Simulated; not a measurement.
The site moment computed for LiTiFeO4, space group P1.

Computed with an electronic-structure code: LDA; plane-wave spin-polarised DFT, collinear, default PAW files, self-consistent single point. Settings: cutoff 420 eV, 4×8×8 k-mesh, Fermi-Dirac occupations, smearing width 0.02 eV, initial order antiferro q=(1/2,1/2,1/2) +--+, supercell matrix ([2, 0, 0], [1, 1, 0], [1, 0, 1]), start orbitals atoms, PAW set soft 2, starting moments on Fe and Ti, summing to 0 μB. Functional: LDA. The state is antiferromagnetic and need not be the lowest. The cell is a computed entry of a database, at its computed volume; whether it is the phase that this substance takes at low temperature was not checked, so the results belong to this structure alone.

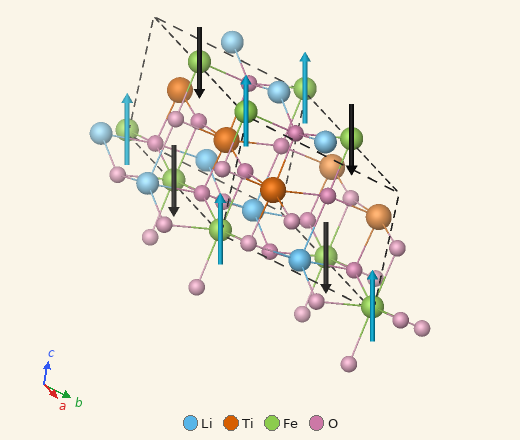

Site moment as arrows, the longest 3.47 μB. Up and down stand for the sign. Arrows give size and sign along the axis of quantisation, drawn up and down the page. The two directions have two colours. Some periodic images of atoms are drawn too.

**Question.** Describe the result.

Of the site moment by atom, the largest in size is -3.47 μB, on Fe5. Opposed moments of equal size cancel, so the cell has no net moment. Symmetry leaves 7 kinds of site among the 14 atoms, and equivalent atoms carry values of equal size.

Site moment by atom:

| atom | site moment (μB) |
| --- | --- |
| Li1 | 0.00 |
| Li2 | 0.00 |
| Ti3 | 0.00 |
| Ti4 | 0.00 |
| Fe5 | -3.47 |
| Fe6 | 3.47 |
| O7 | 0.00 |
| O8 | 0.00 |
| O9 | -0.13 |
| O10 | 0.13 |
| O11 | -0.01 |
| O12 | 0.01 |
| O13 | 0.09 |
| O14 | -0.09 |

The run (SCF, LDA, spin-polarised, LiTiFeO4, 14 atoms, k-mesh 4×8×8, cutoff 420 eV) took 76 s on 4 threads of Arm Neoverse V1, shared host.

[Hosts, paths, dates, database ids (printed as entryN), source tags and the programs' standing remarks are cut or masked in the printed files.]

[Where a cell is said to come from a database of computed structures, the database is the Materials Project.]
